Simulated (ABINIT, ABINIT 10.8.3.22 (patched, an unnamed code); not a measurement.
# A GW chain in ABINIT: MgS (F-43m)

Aim: the G0W0 gap of MgS (F-43m) on LDA, step by step.

Program: ABINIT 10.8.3.22 (patched build). Level of theory: LDA and many-body steps on it, plane waves. Results are calculated unless marked as measured.

## Step 1: Starting point

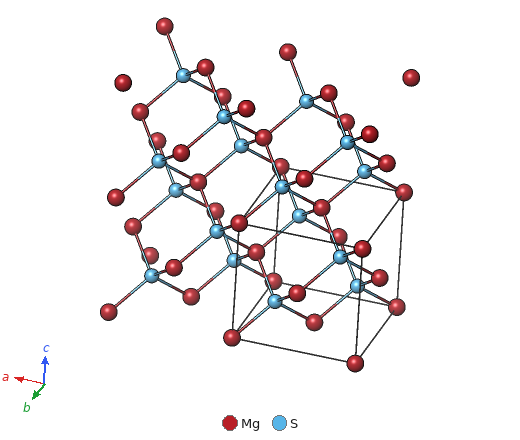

Start, viewed from a free direction; magnesium red, sulfur blue. 2×1×2 cells are drawn. This picture shows the conventional cell, with its axes. Bonds to atoms that aren't drawn are left out. Some periodic images of atoms are drawn too.

The cell and positions are those that the Materials Project relaxed with its own functionals (PBE, PBE+U or r2SCAN), kept fixed. This is not the form that MgS usually takes at ambient conditions.

## Step 2: Ground state

This step: ABINIT 10.8.3.22 (patched build); DFT, LDA, plane waves, norm-conserving pseudopotentials.

The ground-state density comes first.

File run.abi:

```
acell 3*1.0 Angstrom
rprim 
  -0.000000000000 2.833120046800 2.833120046800
  2.833120046800 -0.000000000000 2.833120046800
  2.833120046800 2.833120046800 -0.000000000000
ntypat 2
znucl 12 16
natom 2
typat 1 2
xred 
  0.000000000000 0.000000000000 0.000000000000
  0.750000000000 0.750000000000 0.750000000000
pp_dirpath "pseudos"
pseudos "Mg.upf, S.upf"
ecut 38
ngkpt 6 6 6
nshiftk 1
shiftk 0 0 0
kptopt 1
chksymbreak 0
nband 13
occopt 1
tolvrs 1e-10
nstep 60
prtwf 0
optforces 0
optstress 0
indata_prefix "in"
outdata_prefix "out"
tmpdata_prefix "tmp"
```

On the command line:

```console
> abinit run.abi > log
```

Numbers of over 12 decimals in the logs are rounded to 6 here.

Output:

```text
.Version 10.8.3.22 of ABINIT. v10.8.2 released Aug 2026.

 Symmetries : space group F-4 3 m (#216); Bravais cF (face-center cubic)
================================================================================
 Values of the parameters that define the memory need of the present run
     intxc =       0    ionmov =       0      iscf =       7    lmnmax =       6
     lnmax =       6     mgfft =      45  mpssoang =       3    mqgrid =    3001
     natom =       2  nloc_mem =       1    nspden =       1   nspinor =       1
    nsppol =       1      nsym =      24    n1xccc =    2501    ntypat =       2
    occopt =       1   xclevel =       1
-    mband =          13        mffmem =           1         mkmem =          16
       mpw =        3455          nfft =       91125          nkpt =          16
================================================================================
  Rough estimation (10% accuracy) of disk space for files :
================================================================================

--------------------------------------------------------------------------------
------------- Echo of variables that govern the present computation ------------
--------------------------------------------------------------------------------
 -outvars: echo values of preprocessed input variables --------
            acell      1.8897261259E+00  1.8897261259E+00  1.8897261259E+00 Bohr

      chksymbreak           0
             ecut      3.80000000E+01 Hartree
-          fftalg         112

              ixc       -1012
              kpt      0.00000000E+00  0.00000000E+00  0.00000000E+00
                       1.66666667E-01  0.00000000E+00  0.00000000E+00
                       3.33333333E-01  0.00000000E+00  0.00000000E+00
                       5.00000000E-01  0.00000000E+00  0.00000000E+00
                       1.66666667E-01  1.66666667E-01  0.00000000E+00
                       3.33333333E-01  1.66666667E-01  0.00000000E+00
                       5.00000000E-01  1.66666667E-01  0.00000000E+00
                      -3.33333333E-01  1.66666667E-01  0.00000000E+00
                      -1.66666667E-01  1.66666667E-01  0.00000000E+00
   [... 5 further rows ...]
                      -3.33333333E-01  3.33333333E-01  1.66666667E-01
                      -3.33333333E-01  5.00000000E-01  1.66666667E-01
         kptrlatt        6    0    0      0    6    0      0    0    6
          kptrlen      4.54286774E+01
P           mkmem          16
            natom           2
            nband          13
            ngfft          45      45      45
             nkpt          16
            nstep          60
             nsym          24
           ntypat           2
              occ      2.000000  2.000000  2.000000  2.000000  2.000000  2.000000
                       2.000000  2.000000  0.000000  0.000000  0.000000  0.000000
                       0.000000
        optforces           0
        optstress           0
            prtwf           0
            rprim     -0.0000000000E+00  2.8331200468E+00  2.8331200468E+00
[...]
spgroup         216

           tolvrs      1.00000000E-10

             xred      0.0000000000E+00  0.0000000000E+00  0.0000000000E+00
[...]
znucl       12.00000   16.00000

================================================================================

 chkinp: Checking input parameters for consistency.

================================================================================
== DATASET  1 ==================================================================
-   mpi_nproc: 1, omp_nthreads: -1 (-1 if OMP is not activated)

--- !DatasetInfo
iteration_state: {dtset: 1, }
dimensions: {natom: 2, nkpt: 16, mband: 13, nsppol: 1, nspinor: 1, nspden: 1, mpw: 3455, }
cutoff_energies: {ecut:  38.0, pawecutdg:  -1.0, }
electrons: {nelect:   1.60000000E+01, charge:   0.00000000E+00, occopt:   1.00000000E+00, tsmear:   1.00000000E-02, }

 Real(R)+Recip(G) space primitive vectors, cartesian coordinates (Bohr,Bohr^-1):
 R(1)=  0.0000000  5.3538210  5.3538210  G(1)= -0.0933912  0.0933912  0.0933912
 R(2)=  5.3538210  0.0000000  5.3538210  G(2)=  0.0933912 -0.0933912  0.0933912
 R(3)=  5.3538210  5.3538210  0.0000000  G(3)=  0.0933912  0.0933912 -0.0933912
 Unit cell volume ucvol=  3.0691741E+02 bohr^3
 Angles (23,13,12)=  6.00000000E+01  6.00000000E+01  6.00000000E+01 degrees

 getcut: wavevector=  0.0000  0.0000  0.0000  ngfft=  45  45  45
         ecut(hartree)=     38.000   => boxcut(ratio)=   2.09419

--- Pseudopotential description ------------------------------------------------
- Mg Generated using ONCVPSP code by D. R. Hamann
- 12.00000  10.00000  180309                  znucl, zion, pspdat
12 -1012 1 -1 1510                            pspcod,pspxc,lmax,lloc,mmax
     nproj     2     2     0
  pspatm : epsatm=    9.23542517
         --- l  ekb(1:nproj) -->
[...]
pspatm: atomic psp has been read  and splines computed

- S Generated using ONCVPSP code by D. R. Hamann
- 16.00000   6.00000  180309                  znucl, zion, pspdat
12 -1012 2 -1 1132                            pspcod,pspxc,lmax,lloc,mmax
     nproj     2     2     2
  pspatm : epsatm=    8.64647033
         --- l  ekb(1:nproj) -->
[...]
2   -2.858321   -0.603195
 pspatm: atomic psp has been read  and splines computed

   2.86110328E+02                                ecore*ucvol(ha*bohr**3)
--------------------------------------------------------------------------------

_setup2: Arith. and geom. avg. npw (full set) are    3431.949    3431.921

================================================================================

--- !BeginCycle
iteration_state: {dtset: 1, }
solver: {iscf: 7, nstep: 60, nline: 4, wfoptalg: 0, }
tolerances: {tolvrs: 1.00E-10, }

     iter   Etot(hartree)      deltaE(h)  residm     vres2
 ETOT  1  -70.396311550654    -7.040E+01 1.011E-01 2.069E+02
 ETOT  2  -70.440257941984    -4.395E-02 1.557E-02 1.732E+01
 ETOT  3  -70.442453506449    -2.196E-03 2.160E-03 2.767E-01
 ETOT  4  -70.442471168894    -1.766E-05 5.317E-04 8.459E-03
 ETOT  5  -70.442471434127    -2.652E-07 4.808E-04 1.079E-03
 ETOT  6  -70.442471628755    -1.946E-07 7.718E-05 3.080E-05
 ETOT  7  -70.442471629280    -5.247E-10 8.419E-05 8.962E-07
 ETOT  8  -70.442471629431    -1.511E-10 1.145E-05 9.740E-09
 ETOT  9  -70.442471629426     4.817E-12 1.740E-05 1.812E-10
 ETOT 10  -70.442471629426     6.821E-13 2.122E-06 5.488E-13

 At SCF step   10       vres2   =  5.49E-13 < tolvrs=  1.00E-10 =>converged.

--- !ResultsGS
iteration_state: {dtset: 1, }
comment   : Summary of ground state results
lattice_vectors:
- [ -0.0000000,   5.3538210,   5.3538210, ]
- [  5.3538210,  -0.0000000,   5.3538210, ]
- [  5.3538210,   5.3538210,  -0.0000000, ]
lattice_lengths: [   7.57145,    7.57145,    7.57145, ]
lattice_angles: [ 60.000,  60.000,  60.000, ] # degrees, (23, 13, 12)
lattice_volume:   3.0691741E+02
convergence: {deltae:  6.821E-13, res2:  5.488E-13, residm:  2.122E-06, diffor:  0.000E+00, }
etotal    :  -7.04424716E+01
entropy   :   0.00000000E+00
fermie    :   4.79460379E-02
cartesian_stress_tensor: null
pressure_GPa: null
xred      :
- [  0.0000E+00,   0.0000E+00,   0.0000E+00, Mg]
- [  7.5000E-01,   7.5000E-01,   7.5000E-01,  S]
cartesian_forces: null
force_length_stats: {min: null, max: null, mean: null, }

 Integrated electronic density in atomic spheres:
 ------------------------------------------------
 Atom  Sphere_radius  Integrated_density
    1        2.00000          8.32395751
    2        2.00000          3.94228617
================================================================================

 ----iterations are completed or convergence reached----

 Mean square residual over all n,k,spin=   10.529E-09; max=  21.224E-07
 reduced coordinates (array xred) for    2 atoms
       0.000000000000      0.000000000000      0.000000000000
       0.750000000000      0.750000000000      0.750000000000
 rms dE/dt=  0.0000E+00; max dE/dt=  0.0000E+00; dE/dt below (all hartree)
    1       0.000000000000      0.000000000000      0.000000000000
    2       0.000000000000      0.000000000000      0.000000000000

 cartesian coordinates (angstrom) at end:
    1      0.000000     0.000000     0.000000
    2      4.249680     4.249680     4.249680
 length scales=  1.889726125908  1.889726125908  1.889726125908 bohr
              =  1.000000000000  1.000000000000  1.000000000000 angstroms
 prteigrs : about to open file out_EIG
 Fermi (or HOMO) energy (hartree) =   0.04795   Average Vxc (hartree)=  -0.32845
 Eigenvalues (hartree) for nkpt=  16  k points:
 kpt#   1, nband= 13, wtk=  0.00463, kpt=  0.0000  0.0000  0.0000 (reduced coord)
  -2.63992   -1.44285   -1.44285   -1.44285   -0.36548    0.04795    0.04795    0.04795
   0.16427    0.33226    0.33226    0.33226    0.44110
 prteigrs : prtvol=0 or 1, do not print more k-points.

--- !EnergyTerms
iteration_state     : {dtset: 1, }
comment             : Components of total free energy in Hartree
kinetic             :  3.77096612733453E+01
hartree             :  2.54303168411525E+01
xc                  : -1.08903750417185E+01
Ewald energy        : -3.36102739744023E+01
psp_core            :  9.32206241276183E-01
local_psp           : -7.33743636135290E+01
non_local_psp       : -1.66396433555500E+01
total_energy        : -7.04424716294257E+01
total_energy_eV     : -1.91683730362986E+03
band_energy         : -1.46365449291939E+01

== END DATASET(S) ==============================================================
================================================================================

 -outvars: echo values of variables after computation  --------
           etotal     -7.0442471629E+01
            nband          13
             nkpt          16
          spgroup         216
 [... the other variables as echoed above ...]

 Calculation completed.
```

Wall time 18 s (1 MPI rank of Arm Neoverse V2, shared host); peak memory 0.08 GiB.

Numbers from this step:

| Quantity | Value |
| --- | --- |
| total energy | -1916.8373 eV |
| gap | 3.165 eV |
| k of the valence top | 0, 0, 0 |
| k of the conduction bottom | 0, 0, 0 |
| least direct gap | 3.165 eV |

The gap is direct, at Γ.

## Step 3: Bands along the symmetry lines

The cheap functional maps the bands first; the places of the edges decide which points the dearer methods must see.

File run.abi:

```
acell 3*1.0 Angstrom
rprim 
  -0.000000000000 2.833120046800 2.833120046800
  2.833120046800 -0.000000000000 2.833120046800
  2.833120046800 2.833120046800 -0.000000000000
ntypat 2
znucl 12 16
natom 2
typat 1 2
xred 
  0.000000000000 0.000000000000 0.000000000000
  0.750000000000 0.750000000000 0.750000000000
pp_dirpath "pseudos"
pseudos "Mg.upf, S.upf"
ecut 38
iscf -2
irdden 1
kptopt 0
nkpt 50
kpt 
  0.00000000 0.00000000 0.00000000
  -0.06250000 -0.06250000 0.00000000
  -0.12500000 -0.12500000 0.00000000
  -0.18750000 -0.18750000 0.00000000
  -0.25000000 -0.25000000 0.00000000
  -0.31250000 -0.31250000 0.00000000
  -0.37500000 -0.37500000 0.00000000
  -0.43750000 -0.43750000 0.00000000
  -0.50000000 -0.50000000 0.00000000
  -0.48437500 -0.48437500 0.03125000
  -0.46875000 -0.46875000 0.06250000
  -0.45312500 -0.45312500 0.09375000
  -0.43750000 -0.43750000 0.12500000
  -0.42187500 -0.42187500 0.15625000
  -0.40625000 -0.40625000 0.18750000
  -0.39062500 -0.39062500 0.21875000
  -0.37500000 -0.37500000 0.25000000
  -0.37500000 0.00000000 0.37500000
  -0.32812500 0.00000000 0.32812500
  -0.28125000 0.00000000 0.28125000
  -0.23437500 0.00000000 0.23437500
  -0.18750000 0.00000000 0.18750000
  -0.14062500 0.00000000 0.14062500
  -0.09375000 0.00000000 0.09375000
  -0.04687500 0.00000000 0.04687500
  0.00000000 0.00000000 0.00000000
  0.00000000 0.00000000 0.06250000
  0.00000000 0.00000000 0.12500000
  0.00000000 0.00000000 0.18750000
  0.00000000 0.00000000 0.25000000
  0.00000000 0.00000000 0.31250000
  0.00000000 0.00000000 0.37500000
  0.00000000 0.00000000 0.43750000
  0.00000000 0.00000000 0.50000000
  -0.06250000 -0.03125000 0.46875000
  -0.12500000 -0.06250000 0.43750000
  -0.18750000 -0.09375000 0.40625000
  -0.25000000 -0.12500000 0.37500000
  -0.31250000 -0.15625000 0.34375000
  -0.37500000 -0.18750000 0.31250000
  -0.43750000 -0.21875000 0.28125000
  -0.50000000 -0.25000000 0.25000000
  -0.50000000 -0.28125000 0.21875000
  -0.50000000 -0.31250000 0.18750000
  -0.50000000 -0.34375000 0.15625000
  -0.50000000 -0.37500000 0.12500000
  -0.50000000 -0.40625000 0.09375000
  -0.50000000 -0.43750000 0.06250000
  -0.50000000 -0.46875000 0.03125000
  -0.50000000 -0.50000000 0.00000000
istwfk *1
nband 15
nbdbuf 2
tolwfr 1e-08
nstep 40
prtwf 0
prtvol 0
indata_prefix "in"
outdata_prefix "out"
tmpdata_prefix "tmp"
```

On the command line:

```console
> abinit run.abi > log
```

Output:

```text
.Version 10.8.3.22 of ABINIT. v10.8.2 released Aug 2026.

 Symmetries : space group F-4 3 m (#216); Bravais cF (face-center cubic)
[... echo of the input left out ...]
== DATASET  1 ==================================================================
-   mpi_nproc: 1, omp_nthreads: -1 (-1 if OMP is not activated)

--- !DatasetInfo
iteration_state: {dtset: 1, }
dimensions: {natom: 2, nkpt: 50, mband: 15, nsppol: 1, nspinor: 1, nspden: 1, mpw: 3479, }
cutoff_energies: {ecut:  38.0, pawecutdg:  -1.0, }
electrons: {nelect:   1.60000000E+01, charge:   0.00000000E+00, occopt:   1.00000000E+00, tsmear:   1.00000000E-02, }

 Real(R)+Recip(G) space primitive vectors, cartesian coordinates (Bohr,Bohr^-1):
 R(1)=  0.0000000  5.3538210  5.3538210  G(1)= -0.0933912  0.0933912  0.0933912
 R(2)=  5.3538210  0.0000000  5.3538210  G(2)=  0.0933912 -0.0933912  0.0933912
 R(3)=  5.3538210  5.3538210  0.0000000  G(3)=  0.0933912  0.0933912 -0.0933912
 Unit cell volume ucvol=  3.0691741E+02 bohr^3
 Angles (23,13,12)=  6.00000000E+01  6.00000000E+01  6.00000000E+01 degrees

 getcut: wavevector=  0.0000  0.0000  0.0000  ngfft=  45  45  45
         ecut(hartree)=     38.000   => boxcut(ratio)=   2.09419

--- Pseudopotential description ------------------------------------------------
- Mg Generated using ONCVPSP code by D. R. Hamann
- 12.00000  10.00000  180309                  znucl, zion, pspdat
12 -1012 1 -1 1510                            pspcod,pspxc,lmax,lloc,mmax
     nproj     2     2     0
  pspatm : epsatm=    9.23542517
         --- l  ekb(1:nproj) -->
             0    2.239033   -0.828749
             1   -6.545315   -2.523783
 pspatm: atomic psp has been read  and splines computed

- S Generated using ONCVPSP code by D. R. Hamann
- 16.00000   6.00000  180309                  znucl, zion, pspdat
12 -1012 2 -1 1132                            pspcod,pspxc,lmax,lloc,mmax
     nproj     2     2     2
  pspatm : epsatm=    8.64647033
         --- l  ekb(1:nproj) -->
             0    6.829465    0.577472
[...]
pspatm: atomic psp has been read  and splines computed

--------------------------------------------------------------------------------

================================================================================
 prteigrs : about to open file out_EIG
 Non-SCF case, kpt    1 (  0.00000  0.00000  0.00000), residuals and eigenvalues=
  1.64E-09  1.40E-09  2.46E-09  3.05E-09  3.37E-09  1.40E-09  5.36E-09  9.61E-09
  3.02E-09  4.92E-09  4.06E-09  2.36E-09  6.35E-09  3.45E-09  3.82E-04
 -2.6399E+00 -1.4428E+00 -1.4428E+00 -1.4428E+00 -3.6548E-01  4.7946E-02
  4.7946E-02  4.7946E-02  1.6427E-01  3.3226E-01  3.3226E-01  3.3226E-01
[...]
Non-SCF case, kpt    2 ( -0.06250 -0.06250  0.00000), residuals and eigenvalues=
  1.96E-09  1.64E-09  7.52E-09  1.17E-09  8.09E-09  4.84E-09  2.46E-09  6.42E-09
[...]
2.52E-09  7.07E-09  1.21E-09  2.32E-09  9.66E-09  1.82E-09  1.32E-09  3.39E-09
  4.34E-09  4.09E-09  2.45E-09  3.46E-09  4.53E-09  7.14E-09  3.20E-06
[...]
Non-SCF case, kpt   49 ( -0.50000 -0.46875  0.03125), residuals and eigenvalues=
[...]
Non-SCF case, kpt   50 ( -0.50000 -0.50000  0.00000), residuals and eigenvalues=
[...]
-2.6399E+00 -1.4429E+00 -1.4429E+00 -1.4429E+00 -3.3149E-01 -5.7902E-02
  9.1987E-03  9.1987E-03  1.8259E-01  2.4722E-01  4.4677E-01  4.8902E-01
[...]
--- !ResultsGS
iteration_state: {dtset: 1, }
comment   : Summary of ground state results
lattice_vectors:
- [ -0.0000000,   5.3538210,   5.3538210, ]
- [  5.3538210,  -0.0000000,   5.3538210, ]
- [  5.3538210,   5.3538210,  -0.0000000, ]
lattice_lengths: [   7.57145,    7.57145,    7.57145, ]
lattice_angles: [ 60.000,  60.000,  60.000, ] # degrees, (23, 13, 12)
lattice_volume:   3.0691741E+02
convergence: {deltae:  0.000E+00, res2:  0.000E+00, residm:  9.958E-09, diffor:  0.000E+00, }
etotal    :  -7.04424716E+01
entropy   :   0.00000000E+00
fermie    :   4.79460379E-02
cartesian_stress_tensor: null
pressure_GPa: null
xred      :
- [  0.0000E+00,   0.0000E+00,   0.0000E+00, Mg]
- [  7.5000E-01,   7.5000E-01,   7.5000E-01,  S]
cartesian_forces: null
force_length_stats: {min: null, max: null, mean: null, }

 Integrated electronic density in atomic spheres:
 ------------------------------------------------
 Atom  Sphere_radius  Integrated_density
[...]
================================================================================

 ----iterations are completed or convergence reached----

 Mean square residual over all n,k,spin=   46.979E-10; max=  99.583E-10
 reduced coordinates (array xred) for    2 atoms
       0.000000000000      0.000000000000      0.000000000000
       0.750000000000      0.750000000000      0.750000000000

 cartesian coordinates (angstrom) at end:
    1      0.000000     0.000000     0.000000
    2      4.249680     4.249680     4.249680
 length scales=  1.889726125908  1.889726125908  1.889726125908 bohr
              =  1.000000000000  1.000000000000  1.000000000000 angstroms
 prteigrs : about to open file out_EIG
 Eigenvalues (hartree) for nkpt=  50  k points:
 kpt#   1, nband= 15, wtk=  1.00000, kpt=  0.0000  0.0000  0.0000 (reduced coord)
[...]
kpt#   2, nband= 15, wtk=  1.00000, kpt= -0.0625 -0.0625  0.0000 (reduced coord)
[...]
kpt#   3, nband= 15, wtk=  1.00000, kpt= -0.1250 -0.1250  0.0000 (reduced coord)
[...]
kpt#  49, nband= 15, wtk=  1.00000, kpt= -0.5000 -0.4687  0.0313 (reduced coord)
  -2.63991   -1.44293   -1.44288   -1.44288   -0.33148   -0.05747    0.00830    0.00871
   0.18435    0.24899    0.44378    0.48010    0.48938    0.54908    0.55543
 kpt#  50, nband= 15, wtk=  1.00000, kpt= -0.5000 -0.5000  0.0000 (reduced coord)
  -2.63991   -1.44292   -1.44287   -1.44287   -0.33149   -0.05790    0.00920    0.00920
   0.18259    0.24722    0.44677    0.48902    0.48902    0.54998    0.55297

== END DATASET(S) ==============================================================
================================================================================

 -outvars: echo values of variables after computation  --------
            nband          15
             nkpt          50
          spgroup         216
 [... the other variables as echoed above ...]

 Calculation completed.
```

It took 28 s on 1 MPI rank; peak memory 0.1 GiB.

Numbers from this step:

```
gap                        : 3.165 eV
k of the valence top       : 0, 0, 0
k of the conduction bottom : 0, 0, 0
least direct gap           : 3.165 eV
```

The gap is 3.165 eV, as in the run before at this level.

The electronic bands at the labelled points (eV, zero at the top of the highest filled band; v1 is the highest filled band, c1 the lowest empty one):

```
    point      v4     v3     v2     v1    c1    c2     c3     c4
        Γ  -11.25   0.00   0.00   0.00  3.17  7.74   7.74   7.74
        X  -10.33  -2.88  -1.05  -1.05  3.66  5.42  10.85  12.00
        U  -10.34  -2.55  -1.92  -0.83  4.62  6.77   9.33   9.96
jump to K  -10.34  -2.55  -1.92  -0.83  4.62  6.77   9.33   9.96
        Γ  -11.25   0.00   0.00   0.00  3.17  7.74   7.74   7.74
        L  -10.55  -3.20  -0.33  -0.33  4.85  7.45   7.45   8.36
        W  -10.32  -2.36  -1.88  -1.36  5.35  7.70   7.98   8.30
        X  -10.33  -2.88  -1.05  -1.05  3.66  5.42  10.85  12.00
```

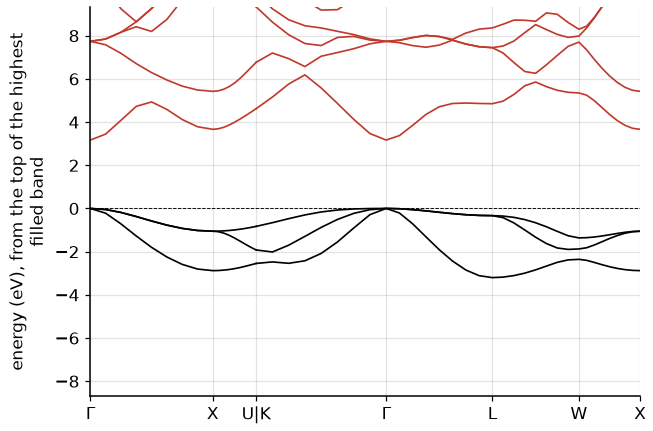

Electronic bands along the path; lines of filled and empty bands in two colours.

[end of part 1 of 2]

[Paths, hosts, dates, memory and timing lines, banners, echoed tables and standing remarks are left out of the program output.]

[Logs are printed without paths, hosts, clocks, repeated set-up lines and the standing remarks that a program may print on its own settings, such as how far it seeks lower states.]

[Runs of the session that timed out or met a known fault of the program may be left out.]

[Hosts, paths, dates, database ids (printed as entryN), source tags and the programs' standing remarks are cut or masked in the printed files.]

[G0W0 gaps are taken among the corrected bands and points alone; a level outside them can change the order at an edge.]

[Where the unnamed code stands beside ABINIT at settings called matched, ABINIT's density can come from a denser mesh and the files from another edition; pairs whose starting gaps differed by over 0.03 eV were left out, so agreement reads better than it is.]
